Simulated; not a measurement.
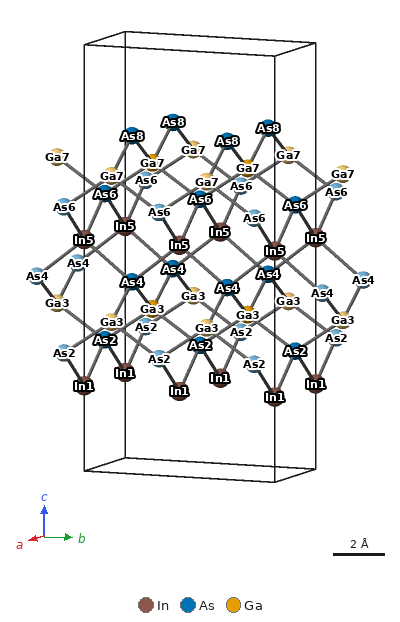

*The input geometry (ball-and-stick view of the 1 × 2 repeat of the cell, with the vacuum cut short, seen slightly off an axis; neighbours outside the cell are drawn fainter; atoms are numbered from 1 in the order of the input).*

## InGaAs2: single-point calculation

The run: single-point calculation of InGaAs2 (slab, 8 atoms in the cell). Method and program: DFT, PBE, plane waves, PAW, no spin polarisation.

The structure derives from a Materials Project entry. Figures and captions count atoms from 1; the log counts them from 0 in places.

Input file:
```yaml
crystal:
  lattice:
    - [4.1441162563, 0.0, 0.0]
    - [0.0, 4.1441162563, 0.0]
    - [0.0, 0.0, 25.2156301492]
  atoms:
    - { symbol: In, position: [0.0, 0.0, 0.2974345656] }
    - { symbol: As, position: [0.5, 0.0, 0.3605845054] }
    - { symbol: Ga, position: [0.5, 0.5, 0.4145047678] }
    - { symbol: As, position: [0.0, 0.5, 0.4684250301] }
    - { symbol: In, position: [0.0, 0.0, 0.5315749699] }
    - { symbol: As, position: [0.5, 0.0, 0.5947249097] }
    - { symbol: Ga, position: [0.5, 0.5, 0.6486451721] }
    - { symbol: As, position: [0.0, 0.5, 0.7025654344] }
basis:
  ecutrho_ratio: 8
kpoints:
  mp_grid: { grid: [8, 8, 1] }
hamiltonian:
  xc: pbe
scf:
  occupations: { method: gaussian, width: 0.1 }
  algorithm: direct_min
output:
  forces: true
  eigenvalues: true
  stress: true
efield:
  axis: 3
  dipole_correction: true
  ramp_width: 0.04
```

Launch command:
```bash
dft run input.yaml --threads 1 --pin off --max-ram 2560MiB --backend cpu --events-out ev --progress --plain --runs-dir out
```

What the program printed:
```
Engine: dft, x86_64-unknown-linux-gnu
Pseudopotentials: kind: paw
Pseudopotential: In, paw, valence charge 13, recommended cutoff 420 eV (normal), In.paw
Pseudopotential: As, paw, valence charge 15, recommended cutoff 420 eV (normal), As.paw
Pseudopotential: Ga, paw, valence charge 13, recommended cutoff 420 eV (normal), Ga.paw
Functional definition: PBE
  parameter kappa = 0.804
  parameter beta = 0.06672455060314922
  exchange = pbe_x(kappa = kappa, mu = beta*pi^2/3)
  correlation = pbe_c(beta = beta)
Crystal: 8 atoms, lattice volume = 433.046 Å³
Basis set: ecut = 420 eV, 8437 PW (Γ), exchange–correlation on 80×80×480 points (8 copies of the dense FFT grid, shifted against one another)
Bands: 68, of which v1, the nominal top of the filled ones, is band 56 counted from 1 (55 counted from 0)
Symmetry: 4 space group operations
Space group: Pmm2 (ITA 25), of the structure as read, at distance tolerance 7.6e-5 Å
k-points: 25 of 64
Non-local potential: In, projectors of the file, l = 0: 2, l = 1: 2, l = 2: 2, l = 3: 2
Non-local potential: As, projectors of the file, l = 0: 2, l = 1: 2, l = 2: 3, l = 3: 1
Non-local potential: Ga, projectors of the file, l = 0: 2, l = 1: 2, l = 2: 3, l = 3: 1
PAW form: soft (Blöchl's): semilocal exchange-correlation on the pseudo side does not see the compensation charge
PAW one-centre angular grid: In, 590 points (default); XC on 64 Gauss nodes
PAW one-centre angular grid: As, 590 points (default); XC on 64 Gauss nodes
PAW one-centre angular grid: Ga, 590 points (default); XC on 64 Gauss nodes
Initial density: superposition of atomic densities (neutral atoms: chi_scale 0, normalization atom), corrected by the library's trained network
Initial wavefunctions: pseudopotential atomic-orbital guess
Functional: x = pbe(κ = 0.804, μ = 0.2195149727645171), c = pbe(β = 0.06672455060314922)
SCF iter   1: F=—  HF=-38185.587012 eV  |F-HF|=—  |Δ(HF+E_count)|=         —  Δρ=3.06e-3  dr2=1.51e0  ethr=1.77e-3  p=-0.089 e·Å  D=-3.72e-2 V/Å  ΔV_dip=0.94 eV  dr2_dipole=1.13e0  V_vac-E_F(+/−)=5.61/4.67 eV  ⟨swp⟩=12.9  Hψ=7315  notcnv=5
efield: sawtooth ramp at fractional position 0.9800 (placed from the atoms, in the widest stretch of the axis that holds none; the zero of the levels goes with the place), width 0.0400; the density the first Hamiltonian is built on has a dipole p = -0.089 e·Å; the dipole correction subtracts the counter field D = -3.72e-2 V/Å, which shifts the + side's vacuum level by +0.94 eV against the − side's; the planar-averaged density in the ramp window peaks in size at 1.6e-5 e/Å³
preconditioner: auto → LDOS  [metal: Δε(μ)=0.021 eV  Ē_g=13.686 eV  σ=0.100 eV  W_gap=0.12  n_scr=80 (ndim 8)  ℏωp=15.1 eV  f_vac=0.487  D(μ)=6.32/eV (n_scr^D=32)  β→1.0]
SCF iter   2: F=—  HF=-38185.608222 eV  |F-HF|=—  |Δ(HF+E_count)|=   2.12e-2  Δρ=2.96e-3  dr2=1.10e0  ethr=1.35e-3  p=-0.119 e·Å  D=-4.96e-2 V/Å  ΔV_dip=1.25 eV  dr2_dipole=4.96e-1  V_vac-E_F(+/−)=5.60/4.35 eV  ⟨swp⟩=6.4  Hψ=3867  notcnv=1  defer=27
SCF iter   3: F=—  HF=-38185.562559 eV  |F-HF|=—  |Δ(HF+E_count)|=   4.57e-2  Δρ=1.13e-3  dr2=2.28e-1  ethr=9.78e-4  p=-0.122 e·Å  D=-5.09e-2 V/Å  ΔV_dip=1.28 eV  dr2_dipole=1.80e-1  V_vac-E_F(+/−)=5.74/4.46 eV  ⟨swp⟩=5.0  Hψ=3627  notcnv=0  defer=11
iter 4 solved again at ethr=2.39e-7 eV; its pass at ethr=2.03e-4 eV (dr2=2.67e-4 eV) is discarded
SCF iter   4: F=—  HF=-38185.558975 eV  |F-HF|=—  |Δ(HF+E_count)|=   3.58e-3  Δρ=1.39e-4  dr2=3.12e-4  ethr=2.39e-7  p=-0.113 e·Å  D=-4.73e-2 V/Å  ΔV_dip=1.19 eV  dr2_dipole=1.27e-5  V_vac-E_F(+/−)=5.70/4.50 eV  ⟨swp⟩=4.4  Hψ=7767  notcnv=0  defer=6
SCF iter   5: F=—  HF=-38185.558899 eV  |F-HF|=—  |Δ(HF+E_count)|=   7.58e-5  Δρ=1.68e-5  dr2=9.97e-7  ethr=2.39e-7  p=-0.113 e·Å  D=-4.71e-2 V/Å  ΔV_dip=1.19 eV  dr2_dipole=1.94e-9  V_vac-E_F(+/−)=5.70/4.51 eV  ⟨swp⟩=3.0  Hψ=3175  notcnv=0  defer=3
SCF iter   6: F=—  HF=-38185.558901 eV  |F-HF|=—  |Δ(HF+E_count)|=   1.72e-6  Δρ=4.42e-6  dr2=1.53e-7  ethr=8.90e-10  p=-0.113 e·Å  D=-4.71e-2 V/Å  ΔV_dip=1.19 eV  dr2_dipole=5.11e-9  V_vac-E_F(+/−)=5.70/4.51 eV  ⟨swp⟩=5.0  Hψ=5981  notcnv=0
SCF iter   7: F=-38185.558901 eV  HF=-38185.558901 eV  |F-HF|=1.80e-8  |Δ(HF+E_count)|=   4.81e-8  Δρ=1.59e-6  dr2=1.06e-8  ethr=1.36e-10  p=-0.113 e·Å  D=-4.71e-2 V/Å  ΔV_dip=1.19 eV  dr2_dipole=2.18e-10  V_vac-E_F(+/−)=5.70/4.51 eV  ⟨swp⟩=4.0  Hψ=3657  notcnv=0
SCF 1 converged in 7 iterations: F = -38185.558901 eV  dr2 = 1.06e-8
  Residual-converged pass: ⟨swp⟩=3.2  Hψ=4211  notcnv=0  max |occ|·‖R‖ = 6.6e-6 eV (tolerance 6.7e-6 eV)  dr2=1.24e-8  dr2_onsite=9.41e-9  max |Δocc| = 4.6e-10
  greatest PAW one-centre occupation: 0.999 electrons in one spin orbital (limit 2), on the As atom at site 7 (counted from 0), in its partial waves of l = 2
```

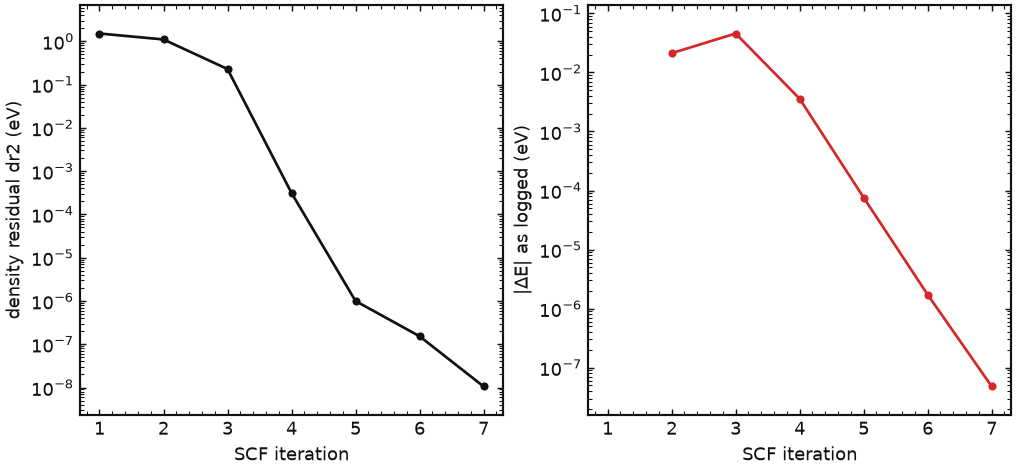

*Convergence of the self-consistent field: density residual dr2 and size of the energy change against the SCF iteration.*

The residual falls at every step.

```
SCF converged after 7 iterations
Stability not checked: this state was not tested for a lower state beside it, because a direct minimisation reached the state, and no test of it is asked (direct_minimisation; see scf.lower_state_search)
Free energy (F): -38185.558901 eV
Harris-Foulkes:  -38185.558901 eV  (|F-HF|=1.80e-8)
Internal energy: -38185.524972 eV  (E = F + TS)
E sigma→0 (E₀):  -38185.541937 eV
Entropy (-TS):   -0.033929 eV (-4.241 meV/atom)
Fermi energy:    0.981549 eV
Dipole field:    D = -0.047127 V/Å  (p = -0.112783 e·Å, saw-weighted, corrected)
Work function:   Φ+ = 5.6965 eV   Φ− = 4.5082 eV
Levels:          The Fermi level and band energies are counted from a zero that moves with the ramp; work functions are not
--- Per-component energies (eV) ---
  E_band       = -2020.568897
  E_kinetic    = 1125.706174
  E_local      = -94612.918558  (includes V_loc(G=0)·N_el)
  E_nonlocal   = -1100.703089
  E_hartree    = 46844.730014
  E_xc         = -883.597449
  E_vxc        = -628.252256  (∫ρ·V_xc dr)
  E_paw        = -19624.153227  (= ΣΔE_a)
  E_vpaw       = -494.449865  (= ΣTr[D̂ρ^β])
  E_aug_tail   = -0.000007  (compensation charges beyond the density's cutoff)
  E_efield     = 0.002657  (sawtooth field / dipole correction)
  E_vefield    = 0.590612  (∫n·V_field dr)
  E_ewald      = 30065.408512
  E_smearing   = -0.033929  (= −TS)
  E_closure    = 0.000000  (closes the sum)
  Σ components = -38185.558901   (vs F -38185.558901, Δ=0.00e0)
--- Forces (eV/Å), atoms counted from 1 ---
  atom   1  In     0.00000000     0.00000000    -0.83599922
  atom   2  As     0.00000000     0.00000000     0.40931166
  atom   3  Ga     0.00000000     0.00000000     0.16517403
  atom   4  As     0.00000000     0.00000000    -0.17688767
  atom   5  In     0.00000000     0.00000000     0.20819192
  atom   6  As     0.00000000     0.00000000    -0.24228437
  atom   7  Ga     0.00000000     0.00000000     0.33073103
  atom   8  As     0.00000000     0.00000000     0.14177151
  max |Σ_I F_I| component: 8.89e-6 eV/Å
--- Stress (GPa, compression-positive) ---
        1.171964       0.000000       0.000000
        0.000000       0.196222       0.000000
        0.000000       0.000000       1.541702
  P = ⅓ Tr σ = 0.9700 GPa (9.700 kbar)
--- Band table (eV; the first three rows and the last of 25) ---
  k-point 0: bands = ["-34.2275", "-34.2245", "-34.2093", "-34.2031", "-34.2030", "-34.2012", "-34.1990", "-34.1661", "-34.1363", "-34.1362", "-34.0401", "-34.0361", "-34.0331", "-34.0186", "-34.0099", "-33.9375", "-33.9055", "-33.8845", "-33.7860", "-33.7799", "-14.0108", "-13.9514", "-13.9439", "-13.9160", "-13.8738", "-13.4755", "-13.4562", "-13.3355", "-13.3208", "-13.3060", "-13.3036", "-13.3011", "-13.2959", "-13.2885", "-13.2524", "-13.2461", "-13.2453", "-13.2247", "-13.2060", "-13.1976", "-11.1119", "-10.4975", "-9.7114", "-8.7383", "-4.9305", "-3.6278", "-2.0767", "-1.3886", "-1.3868", "-0.8088", "-0.6411", "-0.3895", "0.1815", "0.3354", "0.9721", "1.1643", "1.9423", "2.4236", "2.7490", "2.8336", "3.2435", "3.6226", "3.7940", "4.5172", "4.7182", "5.2878", "5.3902", "6.2296"]
  k-point 1: bands = ["-34.2275", "-34.2245", "-34.2093", "-34.2032", "-34.2031", "-34.2011", "-34.1989", "-34.1661", "-34.1363", "-34.1362", "-34.0401", "-34.0361", "-34.0331", "-34.0185", "-34.0099", "-33.9374", "-33.9055", "-33.8845", "-33.7860", "-33.7799", "-14.0089", "-13.9557", "-13.9437", "-13.9147", "-13.8749", "-13.4692", "-13.4515", "-13.3456", "-13.3172", "-13.3079", "-13.3059", "-13.3008", "-13.2951", "-13.2942", "-13.2532", "-13.2451", "-13.2445", "-13.2225", "-13.2077", "-13.1991", "-11.0040", "-10.4053", "-9.6580", "-8.7420", "-4.8950", "-3.7084", "-2.6008", "-1.8074", "-1.3003", "-1.1093", "-0.7755", "-0.5623", "0.2051", "0.6479", "0.9395", "0.9707", "1.6069", "2.5868", "3.0322", "3.2278", "3.5643", "3.7511", "4.1546", "4.4111", "4.9930", "5.3663", "5.4990", "5.8575"]
  k-point 2: bands = ["-34.2275", "-34.2244", "-34.2093", "-34.2033", "-34.2031", "-34.2008", "-34.1987", "-34.1661", "-34.1363", "-34.1361", "-34.0401", "-34.0360", "-34.0332", "-34.0182", "-34.0100", "-33.9372", "-33.9055", "-33.8845", "-33.7860", "-33.7799", "-14.0056", "-13.9646", "-13.9430", "-13.9117", "-13.8776", "-13.4544", "-13.4421", "-13.3733", "-13.3123", "-13.3115", "-13.3092", "-13.3004", "-13.3001", "-13.2931", "-13.2551", "-13.2431", "-13.2427", "-13.2162", "-13.2127", "-13.2016", "-10.6992", "-10.1488", "-9.5455", "-8.7873", "-4.9015", "-3.9953", "-3.4099", "-2.7180", "-1.6956", "-1.0549", "-0.7999", "-0.3425", "0.2430", "0.4947", "0.8230", "0.9189", "1.0430", "2.1443", "3.1639", "3.4394", "3.6541", "3.8468", "5.1500", "5.5489", "5.5574", "5.7965", "5.9596", "6.0859"]
  k-point 24: bands = ["-34.2278", "-34.2235", "-34.2094", "-34.2035", "-34.2034", "-34.2003", "-34.1983", "-34.1662", "-34.1366", "-34.1352", "-34.0403", "-34.0355", "-34.0334", "-34.0174", "-34.0102", "-33.9366", "-33.9058", "-33.8846", "-33.7863", "-33.7793", "-14.0074", "-13.9988", "-13.9182", "-13.9013", "-13.8903", "-13.4746", "-13.4118", "-13.4079", "-13.3520", "-13.3413", "-13.3140", "-13.3002", "-13.2844", "-13.2700", "-13.2504", "-13.2479", "-13.2193", "-13.2084", "-13.1968", "-13.1915", "-9.1243", "-9.1076", "-8.8752", "-8.2541", "-5.8561", "-5.2504", "-4.6500", "-4.0221", "-2.0684", "-1.9161", "-1.8863", "-1.8160", "-1.5152", "-1.3489", "0.0873", "0.2673", "0.9407", "1.3268", "3.1722", "3.4829", "3.8156", "3.9187", "4.8597", "4.8824", "5.8236", "6.3619", "6.5688", "6.7811"]
```

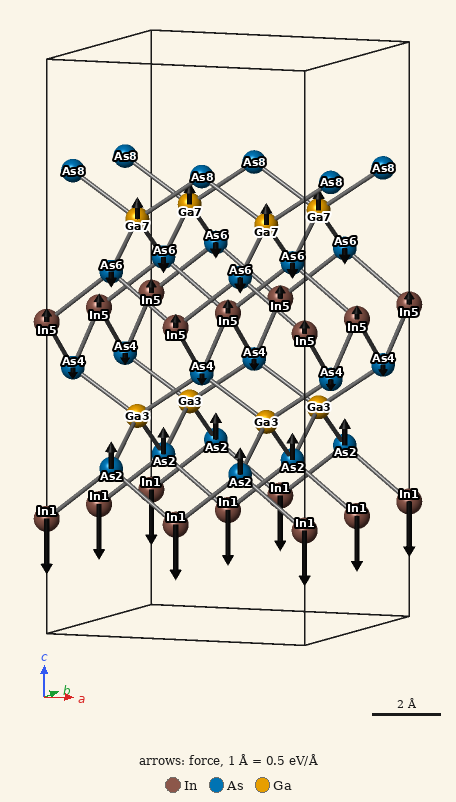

*Forces on the atoms as black arrows (ball-and-stick view of the 2 × 2 repeat of the cell, with the vacuum cut short, seen slightly off an axis; atoms are numbered from 1 in the order of the input).*

The largest act on In1 (0.84 eV/Å); As2 (0.41 eV/Å); Ga7 (0.33 eV/Å). The geometry is not a stationary point of this energy.

Key numbers:

- outcome: converged
- electrons treated: 112
- free energy: −38185.5589 eV
- Fermi energy: 0.982 eV
- gap on the k-point mesh: none (metallic)
- largest force (length of the vector): 0.836 eV/Å
- hardware: 1 thread of Intel Xeon @ 2.50GHz (Skylake/Cascade Lake), 64 GiB of memory available, shared host
- wall time: 5.2 min
- peak memory: 1.8 GiB

Remarks:

Settings chosen away from the usual ones: basis.ecutrho_ratio set to 8; hamiltonian.xc set to pbe (from pbesol); scf.algorithm set to direct_min; basis.ecutwfc removed.
